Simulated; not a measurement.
## Cost against accuracy in the optics of CeSb

Settings are changed, step by step, from a base run on CeSb. The cell comes from an older database entry, whose edges can differ from later determinations, mostly by under a per cent.

Main program and level: unnamed code; DFT, PBE, plane-wave PAW, default files, scalar-relativistic, independent-particle optical response without local fields.

The database entry behind the starting cell differs from later determinations by our own check (about 0.3 % short), so it need not match the best structure at ambient conditions.

In doubt: a part-filled 4f shell, where there is one, can sit in one of many states, so energies may not be the lowest and differences between runs may mislead.

## (1) Starting point

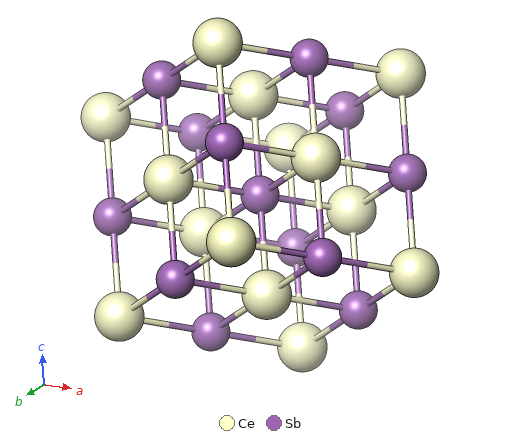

Start, viewed from a free direction; cerium light yellow, antimony purple. This picture shows the conventional cell, with its axes. Some periodic images of atoms are drawn too.

## (2) Spectrum

With the density converged, the vertical transitions are summed over the zone.

input.yaml reads:

```yaml
crystal:
  lattice:
    - [0.0, 3.1995, 3.1995]
    - [3.1995, 0.0, 3.1995]
    - [3.1995, 3.1995, 0.0]
  atoms:
    - { symbol: Ce, position: [0.0, 0.0, 0.0], spin: 1.0 }
    - { symbol: Sb, position: [0.5, 0.5, 0.5] }
magnetization:
  spin_polarized: true
kpoints:
  mp_grid: { grid: [8, 8, 8] }
scf:
  occupations: { method: fermi_dirac, width: 0.1 }
hamiltonian:
  xc: pbe
  pseudopotentials: { kind: paw }
output:
  optics:
    e_range: [0, 30]
    de: 0.05
    sigma: 0.2
    drude_damping: 0.1
    nscf_kmesh: { grid: [11, 11, 11] }
    bands: auto
```

Started as:

```
$ dft run input.yaml --threads 2 --pin off --max-ram 5120MiB --backend cpu --events-out ev --progress --plain --runs-dir out
```

Numbers of over 12 decimals in the logs are rounded to 6 here.

Output:

```text
[...]
Crystal: 2 atoms, lattice volume = 65.505 Å³
Basis set: ecut = 420 eV, 1243 PW (Γ)
Bands: 24, of which v1, the nominal top of the filled ones, is band 14 counted from 1 (13 counted from 0)
[...]
Space group: Fm-3m (ITA 225), of the structure as read, at distance tolerance 4.0e-5 Å
[...]
k-points: 29 of 512
[...]
SCF 1 converged in 20 iterations: F = -13062.304186 eV  dr2 = 7.44e-13
[...]
SCF converged after 20 iterations
Magnetization: 0.8404 μB (13.9202 up, 13.0798 down)
[...]
Free energy (F): -13062.304186 eV
[...]
Fermi energy:    10.657139 eV
[...]
(head of the table of spectra)
# intraband_term = drude
# n_periodic_directions = 3
# eps1_interband_at_0(xx yy zz xy xz yz) = 47.849628 47.849628 47.849628 0.000000 0.000000 -0.000000
# eps1_interband_at_0_completed(xx yy zz) = 47.868213 47.868213 47.868213
# k_sum = mesh_cells
# eps2_relative_error = 0.0090
# drude_weight_relative_error = 0.0122
# eps1_interband_at_0_relative_error = 0.0159
# f_sum_interband_n_eff(xx yy zz) = 25.281534 25.281534 25.281534
# f_sum_interband_n_eff_momentum_only(xx yy zz) = 22.493300 22.493300 22.493300
# fermi_ev = 10.657274
# fermi_mp_grid = 11 11 11
# fermi_mp_shift = 0 0 0
# occupation_method = fermi_dirac
# smearing_width_ev = 1e-1
# drude_damping_ev = 1e-1
# drude_plasma_energy_squared_ev2(xx yy zz xy xz yz) = 3.295397 3.295397 3.295397 -0.000000 -0.000000 -0.000000
# drude_plasma_energy_ev(xx yy zz) = 1.815323 1.815323 1.815323
# f_sum_intraband_n_eff(xx yy zz) = 0.156556 0.156556 0.156556
# f_sum_n_eff(xx yy zz) = 25.438090 25.438090 25.438090 of n_electrons = 27.000000
```

Run time: 3.5 min. Hardware: 2 threads of Arm Neoverse N1, shared host; peak memory 1.5 GiB; 4.2 min of CPU time.

Read-outs, printed or worked out from the files:

```
magnetization                                                : 0.8404 μB
absolute magnetization                                       : 0.9137 μB
site moments                                                 : 0.8088, -0.03347 μB
main peak of the optical conductivity above 1 eV, first axis : 21.10 eV
centre of weight of the strongest loss peak in the window    : 23.46 eV
Drude plasma energy, first axis                              : 1.815 eV
bands summed                                                 : 71
spectra valid up to                                          : 35.92 eV
program's estimate of the k-sum error in Im epsilon          : 0.9 %
electrons in the f-sum                                       : 25.44
```

The Im ε, any direction has structure finer than the step of the table below, so its rows give means over 2 eV, whole bins alone (the curve runs from 0.3 to 30 eV). Peaks (eV: height): 1.4: 20.3, 21.1: 2.80.

Im ε, any direction against photon energy; means over each step:

```csv
photon energy (eV),"Im ε, any direction"
2,14.6
4,10.3
6,6.99
8,1.86
10,1.38
12,0.948
14,0.337
16,0.158
18,0.587
20,1.80
22,1.31
24,0.315
26,0.363
28,0.196
```

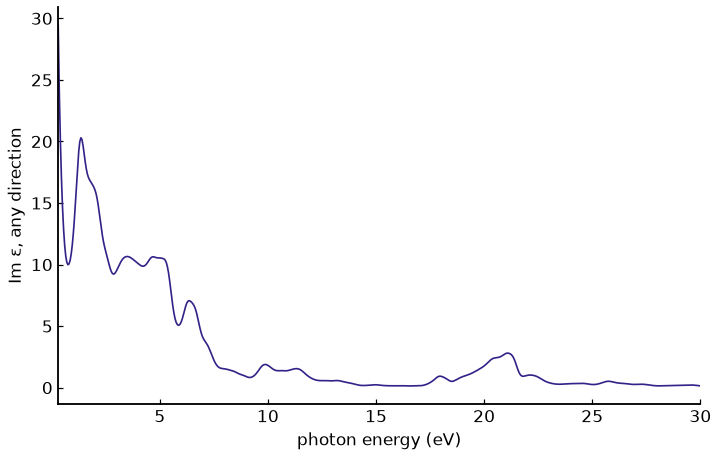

Im ε, any direction, plotted against photon energy.

## (3) Sum at the mesh points, shifted, 11×11×11

How good is the plain sum over mesh points?

Edit input.yaml of step 2 so:

```diff
@@ -23,3 +23,4 @@
     drude_damping: 0.1
-    nscf_kmesh: { grid: [11, 11, 11] }
+    nscf_kmesh: { grid: [11, 11, 11], shift: [0.5, 0.5, 0.5] }
+    kdotp_interpolation: "off"
     bands: auto
```

Output:

```text
[...]
Crystal: 2 atoms, lattice volume = 65.505 Å³
Basis set: ecut = 420 eV, 1243 PW (Γ)
Bands: 24, of which v1, the nominal top of the filled ones, is band 14 counted from 1 (13 counted from 0)
[...]
k-points: 29 of 512
[...]
SCF 1 converged in 20 iterations: F = -13062.304186 eV  dr2 = 7.44e-13
[...]
SCF converged after 20 iterations
Magnetization: 0.8404 μB (13.9202 up, 13.0798 down)
[...]
Free energy (F): -13062.304186 eV
[...]
Fermi energy:    10.657139 eV
[...]
(head of the table of spectra)
# intraband_term = drude
# n_periodic_directions = 3
[...]
# eps1_interband_at_0_completed(xx yy zz) = 48.060819 48.060819 48.060819
# k_sum = mesh_points (output.optics.kdotp_interpolation: off)
# f_sum_interband_n_eff(xx yy zz) = 25.290948 25.290948 25.290948
# f_sum_interband_n_eff_momentum_only(xx yy zz) = 22.493870 22.493870 22.493870
# fermi_ev = 10.657206
# fermi_mp_grid = 11 11 11
# fermi_mp_shift = 1 1 1
# occupation_method = fermi_dirac
# smearing_width_ev = 1e-1
# intraband_participation_number = 341.513741 of 1331 mesh points
# intraband_mesh_spread = 0.624479
# drude_damping_ev = 1e-1
[...]
# drude_plasma_energy_ev(xx yy zz) = 1.813376 1.813376 1.813376
# intraband_mesh_error_estimate(xx yy zz lowest highest) = -0.052734 -0.052734 -0.052734 -0.052734 -0.052734
# f_sum_intraband_n_eff(xx yy zz) = 0.156220 0.156220 0.156220
# f_sum_n_eff(xx yy zz) = 25.447177 25.447177 25.447177 of n_electrons = 27.000000
```

The job ended after 2.7 min (2 threads; peak memory 1.5 GiB).

Read-outs, printed or worked out from the files:

| Property | Result |
| --- | --- |
| centre of weight of the strongest loss peak in the window | 23.45 eV |
| Drude plasma energy, first axis | 1.813 eV |
| spectra valid up to | 36.21 eV |
| electrons in the f-sum | 25.45 |

The sum runs over mesh points 0.15 Å⁻¹ apart with no interpolation, so peaks are partly noise of the mesh, and the Drude plasma energy, a sum over the Fermi surface, isn't converged.

The Im ε has structure finer than the step of the table below, so its rows give means over 2 eV, whole bins alone (the curve runs from 0.3 to 30 eV). Peaks (eV: height): base run 1.4: 20.3, 21.1: 2.80; sum at the mesh points, shifted, 11×11×11 1.4: 20.3, 6.3: 7.47, 21.1: 2.81.

The runs together. Im ε against photon energy; means over each step:

```csv
photon energy (eV),base run,"sum at the mesh points, shifted, 11×11×11"
2,14.6,14.6
4,10.3,10.3
6,6.99,7.00
8,1.86,1.85
10,1.38,1.38
12,0.948,0.949
14,0.337,0.336
16,0.158,0.157
18,0.587,0.587
20,1.80,1.80
22,1.31,1.31
24,0.315,0.317
26,0.363,0.363
28,0.196,0.196
```

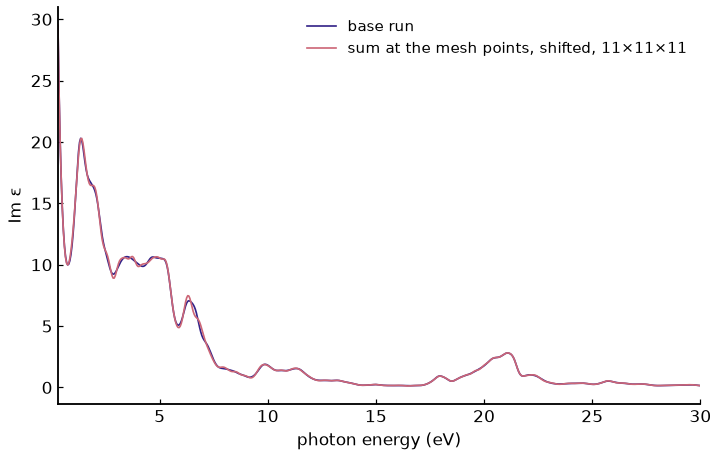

Im ε, plotted against photon energy.

The Drude plasma energy along the first axis hardly moves (1.815 to 1.813 eV) and the centre of weight of the strongest loss peak hardly moves (23.46 to 23.45 eV), in 79 % of the base run's time.

## (4) Coarser mesh, 7×7×7

The spectrum is a sum over the zone, so the mesh is the first thing to converge.

Edit input.yaml of step 3 so:

```diff
@@ -23,4 +23,3 @@
     drude_damping: 0.1
-    nscf_kmesh: { grid: [11, 11, 11], shift: [0.5, 0.5, 0.5] }
-    kdotp_interpolation: "off"
+    nscf_kmesh: { grid: [7, 7, 7] }
     bands: auto
```

Output:

```text
[...]
Crystal: 2 atoms, lattice volume = 65.505 Å³
Basis set: ecut = 420 eV, 1243 PW (Γ)
Bands: 24, of which v1, the nominal top of the filled ones, is band 14 counted from 1 (13 counted from 0)
[...]
k-points: 29 of 512
[...]
SCF 1 converged in 20 iterations: F = -13062.304186 eV  dr2 = 7.44e-13
[...]
SCF converged after 20 iterations
Magnetization: 0.8404 μB (13.9202 up, 13.0798 down)
[...]
Free energy (F): -13062.304186 eV
[...]
Fermi energy:    10.657139 eV
[...]
(head of the table of spectra)
# intraband_term = drude
# n_periodic_directions = 3
[...]
# eps1_interband_at_0_completed(xx yy zz) = 47.893651 47.893651 47.893651
# k_sum = mesh_cells
# eps2_relative_error = 0.0055
# drude_weight_relative_error = 0.0148
# eps1_interband_at_0_relative_error = 0.0225
# f_sum_interband_n_eff(xx yy zz) = 24.795638 24.795638 24.795638
# f_sum_interband_n_eff_momentum_only(xx yy zz) = 22.388682 22.388682 22.388682
# fermi_ev = 10.657222
# fermi_mp_grid = 7 7 7
# fermi_mp_shift = 0 0 0
# occupation_method = fermi_dirac
# smearing_width_ev = 1e-1
# drude_damping_ev = 1e-1
[...]
# drude_plasma_energy_ev(xx yy zz) = 1.814057 1.814057 1.814057
# f_sum_intraband_n_eff(xx yy zz) = 0.156338 0.156338 0.156338
# f_sum_n_eff(xx yy zz) = 24.951975 24.951975 24.951975 of n_electrons = 27.000000
```

Run time: 1.8 min. Hardware: 2 threads; peak memory 0.9 GiB.

Read-outs, printed or worked out from the files:

| Item | Value |
| --- | --- |
| centre of weight of the strongest loss peak in the window | 23.46 eV |
| Drude plasma energy, first axis | 1.814 eV |
| bands summed | 68 |
| spectra valid up to | 33.53 eV |
| program's estimate of the k-sum error in Im epsilon | 0.55 % |
| electrons in the f-sum | 24.95 |

The Im ε has structure finer than the step of the table below, so its rows give means over 2 eV, whole bins alone (the curve runs from 0.3 to 30 eV). Peaks (eV: height): base run 1.4: 20.3, 21.1: 2.80; coarser mesh, 7×7×7 1.4: 20.3, 21.1: 2.80.

The runs together. Im ε against photon energy; means over each step:

```csv
photon energy (eV),base run,"coarser mesh, 7×7×7"
2,14.6,14.6
4,10.3,10.3
6,6.99,6.99
8,1.86,1.86
10,1.38,1.38
12,0.948,0.948
14,0.337,0.337
16,0.158,0.158
18,0.587,0.587
20,1.80,1.80
22,1.31,1.31
24,0.315,0.315
26,0.363,0.363
28,0.196,0.196
```

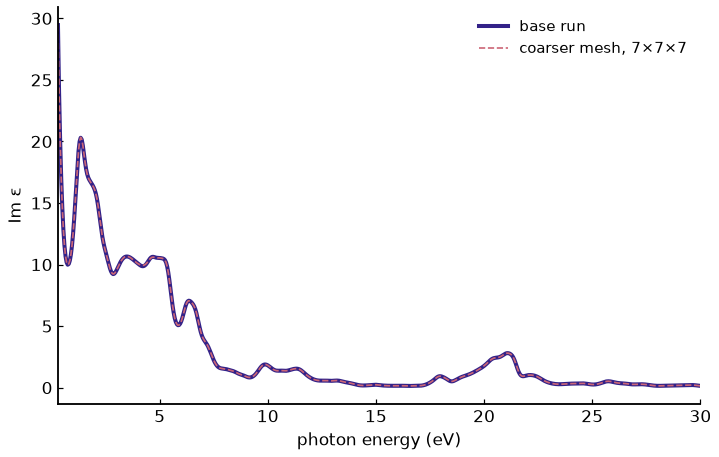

Im ε, plotted against photon energy.

The conductivity's main peak above 1 eV stays at 21.1 eV, the Drude plasma energy along the first axis hardly moves (1.815 to 1.814 eV) and the centre of weight of the strongest loss peak stays at 23.5 eV, in 50 % of the base run's time.

## (5) Bands for a narrow window

The geometry of step 2 again, with the band count changed.

How many empty bands does the window need?

Edit input.yaml of step 4 so:

```diff
@@ -23,3 +23,3 @@
     drude_damping: 0.1
-    nscf_kmesh: { grid: [7, 7, 7] }
-    bands: auto
+    nscf_kmesh: { grid: [11, 11, 11] }
+    bands: { spectra_wanted_up_to: 5 }
```

Output:

```text
[...]
Crystal: 2 atoms, lattice volume = 65.505 Å³
Basis set: ecut = 420 eV, 1243 PW (Γ)
Bands: 24, of which v1, the nominal top of the filled ones, is band 14 counted from 1 (13 counted from 0)
[...]
k-points: 29 of 512
[...]
SCF 1 converged in 20 iterations: F = -13062.304186 eV  dr2 = 7.44e-13
[...]
SCF converged after 20 iterations
Magnetization: 0.8404 μB (13.9202 up, 13.0798 down)
[...]
Free energy (F): -13062.304186 eV
[...]
Fermi energy:    10.657139 eV
[...]
(head of the table of spectra)
# intraband_term = drude
# n_periodic_directions = 3
[...]
# eps1_interband_at_0_completed(xx yy zz) = 47.853129 47.853129 47.853129
# k_sum = mesh_cells
# eps2_relative_error = 0.0095
# drude_weight_relative_error = 0.0120
# eps1_interband_at_0_relative_error = 0.0174
# f_sum_interband_n_eff(xx yy zz) = 14.915788 14.915788 14.915788
# f_sum_interband_n_eff_momentum_only(xx yy zz) = 18.430838 18.430838 18.430838
# fermi_ev = 10.657278
# fermi_mp_grid = 11 11 11
# fermi_mp_shift = 0 0 0
# occupation_method = fermi_dirac
# smearing_width_ev = 1e-1
# drude_damping_ev = 1e-1
[...]
# drude_plasma_energy_ev(xx yy zz) = 1.815412 1.815412 1.815412
# f_sum_intraband_n_eff(xx yy zz) = 0.156571 0.156571 0.156571
# f_sum_n_eff(xx yy zz) = 15.072359 15.072359 15.072359 of n_electrons = 27.000000
```

Run time: 1.7 min. Hardware: 2 threads; peak memory 1.2 GiB.

Read-outs, printed or worked out from the files:

```
main peak of the optical conductivity above 1 eV, first axis : 5.227 eV
Drude plasma energy, first axis                              : 1.815 eV
bands summed                                                 : 29
spectra valid up to                                          : 7.581 eV
program's estimate of the k-sum error in Im epsilon          : 0.95 %
electrons in the f-sum                                       : 15.07
```

The runs together. Table of Im ε by photon energy; read off at these points:

```csv
photon energy (eV),base run,bands for a narrow window
1.4,20.1,20.1
2.0,16.1,16.1
4.0,10.1,10.1
6.0,5.39,5.39
6.4,7.04,7.04
8.0,1.53,-
10.0,1.81,-
12.0,0.774,-
14.0,0.282,-
16.0,0.154,-
18.0,0.921,-
20.0,1.76,-
21.1,2.80,-
22.0,1.00,-
24.0,0.323,-
26.0,0.443,-
28.0,0.146,-
30.0,0.143,-
```

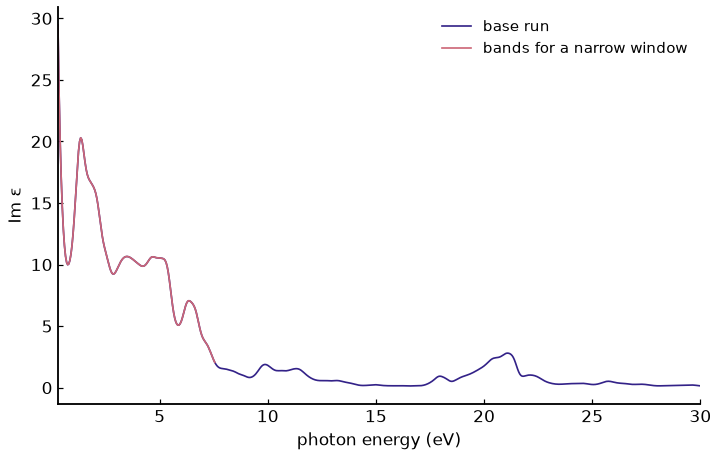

Im ε, plotted against photon energy.

The Drude plasma energy along the first axis stays at 1.82 eV, in 48 % of the base run's time.

## (6) Volume, +6 %

Deforming the cell changes overlaps and with them gaps and oscillator strengths.

input.yaml, the sections that differ from step 5:

```yaml
crystal:
  lattice:
    - [0.0, 3.2622512253, 3.2622512253]
    - [3.2622512253, 0.0, 3.2622512253]
    - [3.2622512253, 3.2622512253, 0.0]
  atoms:
    - { symbol: Ce, position: [0.0, 0.0, 0.0], spin: 1.0 }
    - { symbol: Sb, position: [0.5, 0.5, 0.5] }
output:
  optics:
    e_range: [0, 30]
    de: 0.05
    sigma: 0.2
    drude_damping: 0.1
    nscf_kmesh: { grid: [11, 11, 11] }
    bands: auto
# magnetization, kpoints, scf, hamiltonian: as in step 5
```

Output:

```text
[...]
Crystal: 2 atoms, lattice volume = 69.436 Å³
Basis set: ecut = 420 eV, 1363 PW (Γ)
Bands: 24, of which v1, the nominal top of the filled ones, is band 14 counted from 1 (13 counted from 0)
[...]
k-points: 29 of 512
[...]
SCF 1 converged in 26 iterations: F = -13062.266733 eV  dr2 = 1.23e-12
[...]
SCF 2 converged in 13 iterations: F = -13062.270361 eV  dr2 = 1.26e-14
[...]
SCF converged after 13 iterations
Magnetization: 0.9016 μB (13.9508 up, 13.0492 down)
[...]
Free energy (F): -13062.270361 eV
[...]
Fermi energy:    9.895692 eV
[...]
(head of the table of spectra)
# intraband_term = drude
# n_periodic_directions = 3
[...]
# eps1_interband_at_0_completed(xx yy zz) = 45.723833 45.723833 45.723833
# k_sum = mesh_cells
# eps2_relative_error = 0.0095
# drude_weight_relative_error = 0.0099
# eps1_interband_at_0_relative_error = 0.0147
# f_sum_interband_n_eff(xx yy zz) = 24.851078 24.851078 24.851078
# f_sum_interband_n_eff_momentum_only(xx yy zz) = 22.548144 22.548144 22.548144
# fermi_ev = 9.895639
# fermi_mp_grid = 11 11 11
# fermi_mp_shift = 0 0 0
# occupation_method = fermi_dirac
# smearing_width_ev = 1e-1
# drude_damping_ev = 1e-1
[...]
# drude_plasma_energy_ev(xx yy zz) = 1.542257 1.542257 1.542257
# f_sum_intraband_n_eff(xx yy zz) = 0.119779 0.119779 0.119779
# f_sum_n_eff(xx yy zz) = 24.970857 24.970857 24.970857 of n_electrons = 27.000000
```

It took 4.7 min on 2 threads; peak memory 1.5 GiB; 5.7 min of CPU time.

This step gave:

| Property | Result |
| --- | --- |
| magnetization | 0.9016 μB |
| absolute magnetization | 0.9872 μB |
| site moments | 0.8823, -0.03845 μB |
| main peak of the optical conductivity above 1 eV, first axis | 20.88 eV |
| centre of weight of the strongest loss peak in the window | 13.49 eV |
| Drude plasma energy, first axis | 1.542 eV |
| bands summed | 71 |
| spectra valid up to | 34.54 eV |
| electrons in the f-sum | 24.97 |

The atoms keep their fractional positions in the strained cell; they aren't relaxed.

The Im ε has structure finer than the step of the table below, so its rows give means over 2 eV, whole bins alone (the curve runs from 0.3 to 30 eV). Peaks (eV: height): base run 1.4: 20.3, 21.1: 2.80; volume, +6 % 1.3: 19.2, 20.9: 2.93.

The runs together. Table of Im ε by photon energy; means over each step:

```csv
photon energy (eV),base run,"volume, +6 %"
2,14.6,14.1
4,10.3,10.7
6,6.99,6.05
8,1.86,1.33
10,1.38,1.48
12,0.948,0.784
14,0.337,0.257
16,0.158,0.146
18,0.587,0.528
20,1.80,1.95
22,1.31,1.14
24,0.315,0.314
26,0.363,0.357
28,0.196,0.165
```

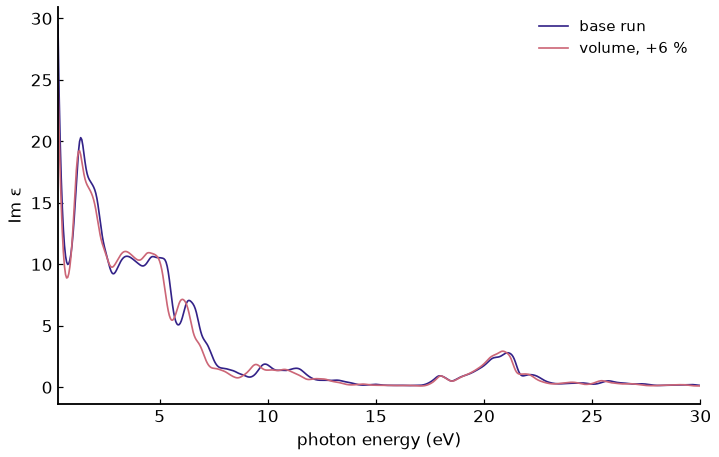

Im ε, plotted against photon energy.

The conductivity's main peak above 1 eV goes from 21.1 to 20.9 eV, the Drude plasma energy along the first axis goes from 1.82 to 1.54 eV and another loss peak is now the strongest, at 13.5 eV against 23.5 eV before, at 1.4 times the base run's time.

[end of part 1 of 2]

[Logs are printed without paths, hosts, clocks, repeated set-up lines and the standing remarks that a program may print on its own settings, such as how far it seeks lower states.]

[Hosts, paths, dates, database ids (printed as entryN), source tags and the programs' standing remarks are cut or masked in the printed files.]
